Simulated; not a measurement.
# C₂H₂BFO₂: a spread of methods and bases

How do the results and run time of C₂H₂BFO₂ respond when the settings are drawn wide?

The runs use an electronic-structure code, Gaussian basis; the settings change from run to run.

### Step 1. The geometry

An earlier PBE0-D4 in a triple-zeta def2 set relaxation fixed the geometry.

SMILES `FB1OC=CO1`, 8 atoms, charge 0, spin multiplicity 1.

Atoms are counted from 1 here; the program's logs count them from 0.

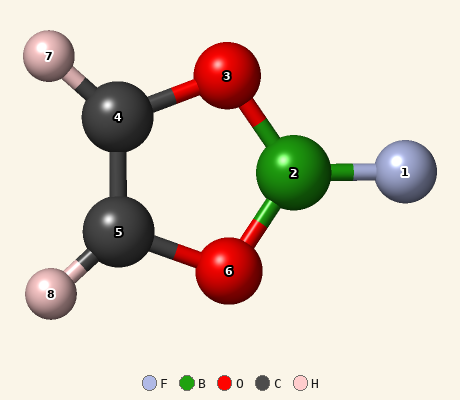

The geometry (fluorine light blue, boron green, oxygen red, carbon dark grey, hydrogen pink); atoms are numbered from 1 in the order of the file.

### Step 2. B97/def2-TZVP

Set apart from the defaults: multiplicity 3, finite nuclei.

in.yaml reads:

```yaml
crystal:
  periodic: [false, false, false]
  atoms:
    - {symbol: F, position_ang: [0.333207, -0.744717, 2.439032]}
    - {symbol: B, position_ang: [0.169211, -0.368809, 1.192270]}
    - {symbol: O, position_ang: [1.178325, -0.319117, 0.261604]}
    - {symbol: C, position_ang: [0.558462, 0.122480, -0.885624]}
    - {symbol: C, position_ang: [-0.736211, 0.323525, -0.654735]}
    - {symbol: O, position_ang: [-1.032818, 0.024022, 0.655882]}
    - {symbol: H, position_ang: [1.157113, 0.243797, -1.772198]}
    - {symbol: H, position_ang: [-1.535289, 0.661817, -1.292029]}
basis:
  gaussian: {orbitals: def2-TZVP, nuclear_model: gaussian}
magnetization: {spin_polarized: true, initial_magnetization: 2}
hamiltonian: {xc: {name: B97}}
output: {forces: true}
```

Run with:

```console
$ dft run in.yaml --threads 2 --pin off --events-out ev --progress --plain --max-ram 4352MiB
```

What it wrote (excerpt; [...] marks lines left out):

```text
Functional definition: B97
  name "B97"
  cite "Becke, J. Chem. Phys. 107, 8554 (1997) doi:10.1063/1.475007"
[...]
      + integral(e_c_pw_opposite_spin*poly(b97_u_opposite, cos0, cos1, cos2))
1075 factors; their error is unknown
[...]
mean field -9593.25611177 eV, -352.5456595649 hartree, gradient 1.5e-5 eV, S^2 2.007267; 0 other end points of the search recorded, 0 dependent functions left out
[...]
reference -9593.25614058 eV, -352.5456606236 hartree; 23, 21 occupied and 175, 177 virtual orbitals, 1075 factors
Total energy: -9593.25614058 eV, -352.5456606236 hartree
Atom 0 at     0.333207    -0.744717     2.439032 Å, force    -0.005483     0.012058    -0.040824 eV/Å
Atom 1 at     0.169211    -0.368809     1.192270 Å, force     0.043425    -0.097970     0.327711 eV/Å
Atom 2 at     1.178325    -0.319117     0.261604 Å, force     0.656541    -0.183761     0.181791 eV/Å
Atom 3 at     0.558462     0.122480    -0.885624 Å, force     9.403919    -1.313145    -2.216753 eV/Å
Atom 4 at    -0.736211     0.323525    -0.654735 Å, force    -9.542681     1.630615     1.163235 eV/Å
Atom 5 at    -1.032818     0.024022     0.655882 Å, force    -0.579937     0.007193     0.401863 eV/Å
Atom 6 at     1.157113     0.243797    -1.772198 Å, force     0.017079    -0.028258     0.090686 eV/Å
Atom 7 at    -1.535289     0.661817    -1.292029 Å, force     0.007137    -0.026732     0.092292 eV/Å
Dipole moment:    -0.043402     0.099458    -0.329904 e Å
```

Run time: 14 s. Hardware: 2 threads of Arm Neoverse V2, shared host; peak memory 0.6 GiB.

Largest force 9.751 eV/Å, dipole 1.67 D, ⟨S²⟩ 2.007.

### Step 3. PBE-QIDH/x2c-TZVPPall

This run has multiplicity 3, atoms shaken by 0.03 Å.

in.yaml reads:

```yaml
crystal:
  periodic: [false, false, false]
  atoms:
    - {symbol: F, position_ang: [0.345376, -0.719734, 2.407816]}
    - {symbol: B, position_ang: [0.107471, -0.424317, 1.164088]}
    - {symbol: O, position_ang: [1.177176, -0.282376, 0.211563]}
    - {symbol: C, position_ang: [0.527293, 0.117422, -0.870796]}
    - {symbol: C, position_ang: [-0.701037, 0.302250, -0.712251]}
    - {symbol: O, position_ang: [-1.039806, 0.031916, 0.660357]}
    - {symbol: H, position_ang: [1.088566, 0.226912, -1.811060]}
    - {symbol: H, position_ang: [-1.503795, 0.633962, -1.284758]}
basis:
  gaussian: {orbitals: x2c-TZVPPall}
magnetization: {spin_polarized: true, initial_magnetization: 2}
hamiltonian: {xc: {name: PBE-QIDH}}
output: {forces: true}
```

The command is unchanged.

What it wrote (excerpt; [...] marks lines left out):

```text
Functional definition: PBE-QIDH
  name "PBE-QIDH"
  cite "Brémond, Sancho-García, Pérez-Jiménez & Adamo, J. Chem. Phys. 141, 031101 (2014) doi:10.1063/1.4890314"
  cite "Perdew, Burke & Ernzerhof, Phys. Rev. Lett. 77, 3865 (1996) doi:10.1103/PhysRevLett.77.3865"
[...]
1366 factors; integrals over basis functions are off by at most 1.2e-3 eV
[...]
mean field -9579.01751287 eV, -352.0224007067 hartree, gradient 7.4e-6 eV, S^2 2.014986; 0 other end points of the search recorded, 0 dependent functions left out
6 core orbitals not correlated: weight in the atoms' cores, before any rotation towards them, 1.000 or more for the frozen orbitals, at most 0.000 for the correlated occupied ones
reference -9579.01752437 eV, -352.0224011293 hartree; 17, 15 occupied and 191, 193 virtual orbitals, 1366 factors
second order -32.37991963 eV of doubles, -0.00000000 eV of singles
[...]
Total energy: -9589.81083091 eV, -352.4190478288 hartree
Relativity: scalar
Atom 0 at     0.345376    -0.719734     2.407816 Å, force    -0.158770    -0.358187    -0.108297 eV/Å
Atom 1 at     0.107471    -0.424317     1.164088 Å, force     2.356443     0.937947    -0.153735 eV/Å
Atom 2 at     1.177176    -0.282376     0.211563 Å, force    -0.566322    -1.170917     2.409327 eV/Å
Atom 3 at     0.527293     0.117422    -0.870796 Å, force    16.197994    -1.267115    -5.431320 eV/Å
Atom 4 at    -0.701037     0.302250    -0.712251 Å, force   -15.969422     1.470968     4.567055 eV/Å
Atom 5 at    -1.039806     0.031916     0.660357 Å, force    -0.822184     0.137985    -1.551665 eV/Å
Atom 6 at     1.088566     0.226912    -1.811060 Å, force    -0.364189    -0.218838     0.989798 eV/Å
Atom 7 at    -1.503795     0.633962    -1.284758 Å, force    -0.673550     0.468156    -0.721162 eV/Å
Dipole moment:    -0.117194     0.040837    -0.335895 e Å
```

It took 33 s on 2 threads of Arm Neoverse V2, shared host; peak memory 1.1 GiB.

Largest force 17.131 eV/Å, dipole 1.72 D, ⟨S²⟩ 2.015.

### Step 4. RPBE/x2c-TZVPPall

This run has density fitting with cc-pVTZ-jkfit, D3(BJ) with three-body dispersion.

in.yaml reads:

```yaml
crystal:
  periodic: [false, false, false]
  atoms:
    - {symbol: F, position_ang: [0.333207, -0.744717, 2.439032]}
    - {symbol: B, position_ang: [0.169211, -0.368809, 1.192270]}
    - {symbol: O, position_ang: [1.178325, -0.319117, 0.261604]}
    - {symbol: C, position_ang: [0.558462, 0.122480, -0.885624]}
    - {symbol: C, position_ang: [-0.736211, 0.323525, -0.654735]}
    - {symbol: O, position_ang: [-1.032818, 0.024022, 0.655882]}
    - {symbol: H, position_ang: [1.157113, 0.243797, -1.772198]}
    - {symbol: H, position_ang: [-1.535289, 0.661817, -1.292029]}
basis:
  gaussian: {orbitals: x2c-TZVPPall, fitting: {mean_field: cc-pVTZ-jkfit}}
hamiltonian: {xc: {name: RPBE}, dispersion: d3bjatm}
output: {forces: true}
```

The command is unchanged.

What it wrote (excerpt; [...] marks lines left out):

```text
Functional definition: RPBE
  name "RPBE"
  cite "Hammer, Hansen & Nørskov, Phys. Rev. B 59, 7413 (1999) doi:10.1103/PhysRevB.59.7413"
  cite "Perdew, Burke & Ernzerhof, Phys. Rev. Lett. 77, 3865 (1996) doi:10.1103/PhysRevLett.77.3865"
[...]
534 factors; integrals over basis functions are off by at most 8.3e-1 eV
[...]
mean field -9606.76039735 eV, -353.0419329066 hartree, gradient 6.1e-5 eV, S^2 0.000000; 0 other end points of the search recorded, 0 dependent functions left out
[...]
reference -9606.76043797 eV, -353.0419343992 hartree; 22, 22 occupied and 192, 192 virtual orbitals, 534 factors
Total energy: -9607.59445992 eV, -353.0725841406 hartree
Relativity: scalar
Atom 0 at     0.333207    -0.744717     2.439032 Å, force     0.120184    -0.275949     0.914493 eV/Å
Atom 1 at     0.169211    -0.368809     1.192270 Å, force     0.015002    -0.032925     0.111837 eV/Å
Atom 2 at     1.178325    -0.319117     0.261604 Å, force     1.042108    -0.234958     0.077144 eV/Å
Atom 3 at     0.558462     0.122480    -0.885624 Å, force     0.458094     0.101533    -0.706629 eV/Å
Atom 4 at    -0.736211     0.323525    -0.654735 Å, force    -0.618792     0.267146    -0.514557 eV/Å
Atom 5 at    -1.032818     0.024022     0.655882 Å, force    -0.974688     0.079042     0.436977 eV/Å
Atom 6 at     1.157113     0.243797    -1.772198 Å, force     0.135802     0.023751    -0.187504 eV/Å
Atom 7 at    -1.535289     0.661817    -1.292029 Å, force    -0.177712     0.072360    -0.131760 eV/Å
Dipole moment:    -0.056203     0.128820    -0.427275 e Å
```

Run time: 2.6 s. Hardware: 2 threads of Arm Neoverse V2, shared host.

Largest force 1.071 eV/Å, dipole 2.16 D.

### Step 5. CCSD(T)/def2-mTZVPP

Set apart from the defaults: a point charge of 2.00 e beside it.

Edit in.yaml of step 4 so:

```diff
@@ -12,4 +12,4 @@
 basis:
-  gaussian: {orbitals: x2c-TZVPPall, fitting: {mean_field: cc-pVTZ-jkfit}}
-hamiltonian: {xc: {name: RPBE}, dispersion: d3bjatm}
-output: {forces: true}
+  gaussian: {orbitals: def2-mTZVPP, point_charges: [{charge: 2.00, position_ang: [4.125, -0.004, 0.814]}]}
+hamiltonian: {xc: {name: HF}}
+correlation: {method: ccsd_t}
```

The command is unchanged.

What it wrote (excerpt; [...] marks lines left out):

```text
Functional definition: HF
  name "HF"
  cite "Fock, Z. Phys. 61, 126 (1930) doi:10.1007/BF01340294"
  parent pbe
[...]
1259 factors; integrals over basis functions are off by at most 1.1e-3 eV
[...]
mean field -9552.84534710 eV, -351.0605913548 hartree, gradient 6.7e-7 eV, S^2 0.000000; 0 other end points of the search recorded, 0 dependent functions left out
6 core orbitals not correlated: weight in the atoms' cores, before any rotation towards them, 1.000 or more for the frozen orbitals, at most 0.000 for the correlated occupied ones
reference -9552.84534710 eV, -351.0605913548 hartree; 16, 16 occupied and 117, 117 virtual orbitals, 1259 factors
second order -26.00401300 eV of doubles, -0.00000000 eV of singles
cycle   1  -25.57842553 eV  change    4.3e-1 eV  update   1.2e-1
[...]
cycle  10  -26.40648470 eV  change   -1.5e-5 eV  update   1.1e-5
perturbative correction -1.01201496 eV, -0.0371908638 hartree
Total energy: -9580.26384676 eV, -352.0682026325 hartree
```

Run time: 30 s. Hardware: 2 threads of Arm Neoverse V2, shared host; peak memory 1.1 GiB.

T1 0.016.

### Step 6. wB97X-V/cc-pVDZ

This run has charge +1, multiplicity 2, the search for lower states set to light.

Edit in.yaml of step 5 so:

```diff
@@ -12,4 +12,7 @@
 basis:
-  gaussian: {orbitals: def2-mTZVPP, point_charges: [{charge: 2.00, position_ang: [4.125, -0.004, 0.814]}]}
-hamiltonian: {xc: {name: HF}}
-correlation: {method: ccsd_t}
+  gaussian: {orbitals: cc-pVDZ}
+total_charge: 1
+magnetization: {spin_polarized: true, initial_magnetization: 1}
+hamiltonian: {xc: {name: wB97X-V}}
+scf: {lower_state_search: light}
+output: {forces: true}
```

The command is unchanged.

What it wrote (excerpt; [...] marks lines left out):

```text
Functional definition: wB97X-V
  name "wB97X-V"
  cite "Mardirossian & Head-Gordon, Phys. Chem. Chem. Phys. 16, 9904 (2014) doi:10.1039/C3CP54374A"
  cite "Becke, J. Chem. Phys. 107, 8554 (1997) doi:10.1063/1.475007"
  cite "Vydrov & Van Voorhis, J. Chem. Phys. 133, 244103 (2010) doi:10.1063/1.3521275"
[...]
      + integral(e_c_pw_opposite_spin*poly(b97_u_opposite, cos0, cos1)) + vv10(b, c)
864 factors; integrals over basis functions are off by at most 9.2e-4 eV
236 factors; integrals over basis functions are off by at most 5.7e-6 eV
[...]
mean field -9584.90642881 eV, -352.2388143760 hartree, gradient 8.3e-5 eV, S^2 0.751783; 0 other end points of the search recorded, 0 dependent functions left out
[...]
reference -9584.90642745 eV, -352.2388143257 hartree; 22, 21 occupied and 72, 73 virtual orbitals, 864 factors
Total energy: -9584.90642745 eV, -352.2388143257 hartree
Atom 0 at     0.333207    -0.744717     2.439032 Å, force    -0.133231     0.304907    -1.012091 eV/Å
Atom 1 at     0.169211    -0.368809     1.192270 Å, force     0.410605    -0.939959     3.119805 eV/Å
Atom 2 at     1.178325    -0.319117     0.261604 Å, force     0.131756     0.871700    -3.275151 eV/Å
Atom 3 at     0.558462     0.122480    -0.885624 Å, force     5.351412    -1.558677     1.700083 eV/Å
Atom 4 at    -0.736211     0.323525    -0.654735 Å, force    -4.669255    -0.004920     3.487001 eV/Å
Atom 5 at    -1.032818     0.024022     0.655882 Å, force    -0.967626     1.043407    -3.078839 eV/Å
Atom 6 at     1.157113     0.243797    -1.772198 Å, force     0.342337     0.078921    -0.542429 eV/Å
Atom 7 at    -1.535289     0.661817    -1.292029 Å, force    -0.465997     0.204621    -0.398378 eV/Å
Dipole moment:    -0.156484     0.358712    -1.189722 e Å
```

Run time: 9.5 s. Hardware: 2 threads of Arm Neoverse V2, shared host; peak memory 0.34 GiB.

Largest force 5.828 eV/Å, ⟨S²⟩ 0.752.

(Part 1 of 2 ends here.)
